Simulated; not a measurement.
# AlN (F-43m): V_Al-O_N, q = −2, part 2 of 2

Aim: the structure, spin and electronic states of V_Al-O_N in AlN (F-43m) with charge −2. The model is a cell of 54 host atoms with 1 site emptied and O put on another atom's site.

Plane-wave PAW DFT, r2SCAN; relaxation and single points of a defect supercell at fixed charge in a uniform background.

So far: Set-up; Relaxation, r2SCAN.

### 3. Single point on the relaxed structure

Level of this step: plane-wave PAW DFT, r2SCAN; single point of a charged defect supercell on the structure relaxed with r2SCAN; PAW set soft_1.

The relaxed structure is kept and the sampling changed to a 2×2×2 shifted mesh. This run also reports how far each state near the gap is spread.

The sampling is now a 2×2×2 shifted mesh.

qm2.point/input.yaml

```yaml
crystal:
  checkpoint: "../qm2.relax.run"
  host: checkpoint
total_charge: -2
basis:
  ecutwfc: 500
  xc_grid: 2
hamiltonian:
  xc: r2scan
  pseudopotentials: { kind: paw, paw: { folder: soft_1 } }
kpoints:
  mp_grid: { grid: [2, 2, 2], shift: [0.5, 0.5, 0.5] }
scf:
  occupations: { method: fermi_dirac, width: 0.01 }
  max_iter: 80
output:
  forces: true
  eigenvalues: true
  charged_corrections:
    epsilon: 4.64
    static_epsilon: 8.51
    defect_position: [0.375, 0.541667, 0.708333]
  eigenstates: { localisation: true }
  populations: true
checkpoint:
  read: "../qm2.relax.run"
  write: "../qm2.point.run"
  compress: false
  write_wavefunctions: false
  write_every: 100000
```

The run is started by

```
$ dft run input.yaml --threads 4 --pin off --max-ram 7536MiB --backend cpu --events-out ev --progress --plain --runs-dir out
```

Numbers of over 12 decimals in the logs are rounded to 6 here.

What it wrote:

```text
[...]
crystal.checkpoint: the structure is that of <dir>, a `relax` run, at its step 6: its result, under r2scan at a charge of -2 e; 53 atoms read, 0 with a starting moment; crystal.structure_sha256 for this input is
[...]
Crystal: 53 atoms, lattice volume = 563.102 Å³
Basis set: ecut = 500 eV, 14331 PW (Γ), exchange–correlation on 144×144×144 points (8 copies of the dense FFT grid, shifted against one another)
Bands: 161, of which v1, the nominal top of the filled ones, is band 108 counted from 1 (107 counted from 0)
Symmetry: 1 space group operations
[...]
k-points: 4 of 8 (time reversal used)
[...]
Stability of the state it starts from, as read at its close in the unpolarized treatment: not read negative (Ritz values of 1 − χ₀K, real part plus size of imaginary part, from 0.97 to 1.3, by its mixing steps under no symmetry)
[...]
SCF iter   7: F=-24688.214924 eV  HF=-24688.214924 eV  |F-HF|=2.09e-9  |Δ(HF+E_count)|=   1.24e-8  Δρ=1.43e-6  dr2=1.34e-8  dr2_τ=1.28e-9  ethr=4.63e-11  ⟨swp⟩=16.0  Hψ=3546  notcnv=0
SCF 1 converged in 7 iterations: F = -24688.214924 eV  dr2 = 1.34e-8
[...]
SCF converged after 7 iterations
Free energy (F): -24688.214924 eV
[...]
Internal energy: -24688.214924 eV  (E = F + TS)
E sigma→0 (E₀):  -24688.214924 eV
Fermi energy:    9.417137 eV
[...]
--- Forces (eV/Å), atoms counted from 1 ---
  atom   1  Al     0.03693396     0.04113539     0.04771110
  atom   2  N     -0.04052548    -0.03374630    -0.03623812
  [... 15 atoms left out ...]
  atom  18  N     -0.11873718     0.05157801     0.05128252
  [... 6 atoms left out ...]
  atom  25  Al     0.02332513     0.01823431     0.04056384
  [... 3 atoms left out ...]
  atom  29  Al     0.05532161     0.03030383     0.05472106
  atom  30  O      0.04826874    -0.06132576     0.04919505
  [... 2 atoms left out ...]
  atom  33  Al     0.03399227     0.04051889     0.00650406
  atom  34  N      0.05192793     0.05257039    -0.12190265
  atom  35  N     -0.12568778    -0.12337746    -0.12719014
  [... 10 atoms left out ...]
  atom  46  Al     0.04030670     0.01904468     0.02482446
  [... 3 atoms left out ...]
  atom  50  Al     0.02262950     0.05735270     0.04073383
  [... 1 atom left out ...]
  atom  52  Al     0.01376785     0.04213086     0.03874784
  [... 1 atom left out ...]
  max |Σ_I F_I| component: 1.72e-2 eV/Å
--- Charged-cell corrections in eV (Makov–Payne, q = -2.000 e, ε = 4.640 of the electrons, 8.510 with the ions) ---
[...]
E_corr1          = +2.170906  (monopole, q²α_M/2εL)
  F Makov-Payne    = n/a  (the rows are of the electrons' constant alone; dft place-levels tells what screens the charge)
[...]
--- Band table (eV) ---
[...]
[... further k-points left out ...]
--- Löwdin populations: 53 sites ---
  site symbol       q [e]
     0     Al      1.9104
     1      N      6.0592
  [... 15 atoms left out ...]
    17      N      6.1045
  [... 6 atoms left out ...]
    24     Al      1.8336
  [... 3 atoms left out ...]
    28     Al      1.8333
    29      O      6.8450
  [... 2 atoms left out ...]
    32     Al      1.9175
    33      N      6.1046
    34      N      6.1068
  [... 10 atoms left out ...]
    45     Al      1.8336
  [... 3 atoms left out ...]
    49     Al      1.9182
  [... 1 atom left out ...]
    51     Al      1.9170
  [... 1 atom left out ...]
  spilling = 0.008509 (of n_electrons = 216.000000)
```

Wall time 45 s (4 threads of Arm Neoverse V1, shared host); peak memory 2.5 GiB; 2.8 min of CPU time.

The column dr2 measures how far the density is from self-consistency, as an energy; F and HF (Harris–Foulkes) agree once it is small.

Under r2SCAN at a 2×2×2 shifted mesh the largest force component on this structure is 0.13 eV/Å, so it isn't at rest in these settings.

States next to the filling edge at the first k-point, on the run's own zero (eigenstates.tsv). The participation number counts the atoms that a state is spread over, of 53; bands count from 0.

```
spin  band  energy (eV)  occupation  participation  largest share on  share
both   102        6.240        2.00           13.2               N18   0.17
both   103        6.292        2.00           13.2               N35   0.22
both   104        6.355        2.00           10.5               N35   0.25
both   105        6.904        2.00            7.3               N18   0.21
both   106        7.850        2.00            3.6               N35   0.49
both   107        8.066        2.00            3.7               N34   0.36
both   108       11.428        0.00           47.5              Al36   0.03
both   109       11.476        0.00           46.8               Al9   0.03
both   110       11.542        0.00           46.9              Al42   0.03
both   111       11.624        0.00           48.7               N43   0.04
both   112       12.268        0.00           43.7               Al7   0.04
```

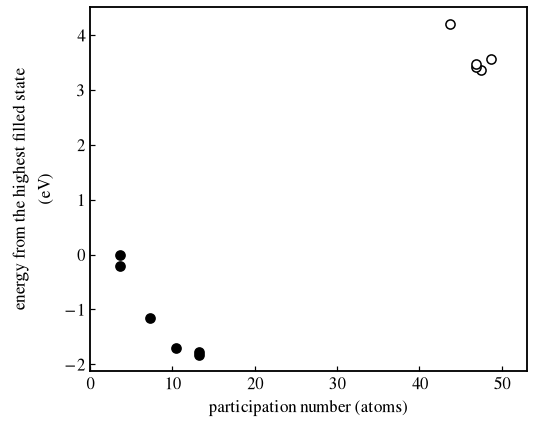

States next to the filling edge at the first k-point: energy against spread. Filled marks are occupied, open marks empty.

Under r2SCAN at the first k-point of a 2×2×2 shifted mesh, the highest filled state is spread over 4 of 53 atoms, and the lowest empty one, 3.36 eV above it, is spread over 47 of 53 atoms.

Valence electrons by atom (Löwdin), nearest atoms first, with the excess over far atoms of the same element, which can also hold differences between inequivalent host sites (the log counts sites from 0):

```
atom  distance from the centre (Å)  electrons  excess
 O30                          1.20      6.845       -
Al46                          2.38      1.834  -0.077
Al25                          2.38      1.834  -0.077
Al29                          2.38      1.833  -0.077
 N34                          2.53      6.105   0.040
 N18                          2.54      6.105   0.040
 N35                          2.54      6.107   0.042
Al50                          3.19      1.918   0.007
```

From the caveats of place-levels on the r2SCAN run of this state at a 2×2×2 shifted mesh, each cut to its opening words:

- charge −2: it parts from the run at its places by a charge that spreads by about 1.5 Å along one vector (1.3 Å or more is wide), by its potential at epsilon 4.64, taken [...]
- charge −2: its alignment with the host at atomic sites is doubtful: the mean over the far sites moves by +0.0611 eV from their farther parts to their nearer, more than [...]
- charge −2: the far atoms show a dipole or second moment of the defect's charge, for which the correction takes or leaves out 1.11 eV: further moments aren't read, and the [...]
- charge −2: its displacements don't fall off away from the defect: farther atoms stand 0.018 Å off the host's places

### 4. What came out

| Property | Result |
| --- | --- |
| charge | −2 |
| total moment | none, the run has no spin polarisation |
| energy gained in the first finished relaxation of this state as set up | 3.63 eV, from the randomly displaced start |
| largest displacement from the ideal sites | 0.25 Å |
| atoms nearest to the centre | O 1.20, Al 2.38, Al 2.38, Al 2.38, N 2.53, N 2.54, N 2.54 Å |
| highest filled state at the first k-point | spread over 4 of 53 atoms |
| lowest empty state at the first k-point | 3.36 eV above it, spread over 47 of 53 atoms |

What this shows: At charge −2 the cell relaxes by 3.63 eV from its start (a figure that depends in part on that start) in its first finished relaxation; after the last one (r2SCAN) atoms stand up to 0.25 Å from the ideal sites; at the first k-point the highest filled state is spread over 4 of 53 atoms and the lowest empty one lies 3.36 eV above it. place-levels (r2SCAN) holds charge −2 at 0 μB (lowest) and 2 μB (2.94 eV over the lowest), and puts (−1/−2) at 2.50 eV and (−2/−3) at 4.75 eV (with band filling) above the valence top, with a gap of 3.92 eV. The energy fell by 3.631 eV from the randomly displaced start; against the sites as typed, O30 ends farthest off, by 0.25 Å, once the mean shift is taken out. Against a neutral run at the same places, place-levels reads the difference in charge as wide (1.50 Å where it is widest against the cell, wide from 1.31 Å); the carrier so read can be that of either run. Limits: r2SCAN makes the gap too small and tends to spread out bound carriers; force components of up to 0.13 eV/Å remain in a run at the final settings.

[Logs are printed without paths, hosts, clocks, repeated set-up lines and the standing remarks that a program may print on its own settings, such as how far it seeks lower states.]

[Hosts, paths, dates, database ids (printed as entryN), source tags and the programs' standing remarks are cut or masked in the printed files.]

[A defect's name tells the site on which it was built; relaxed atoms can leave that site.]

[For some hosts the program warned that the k-mesh of the response run may be too coarse for force constants and the static dielectric constant; such warnings are not shown here.]
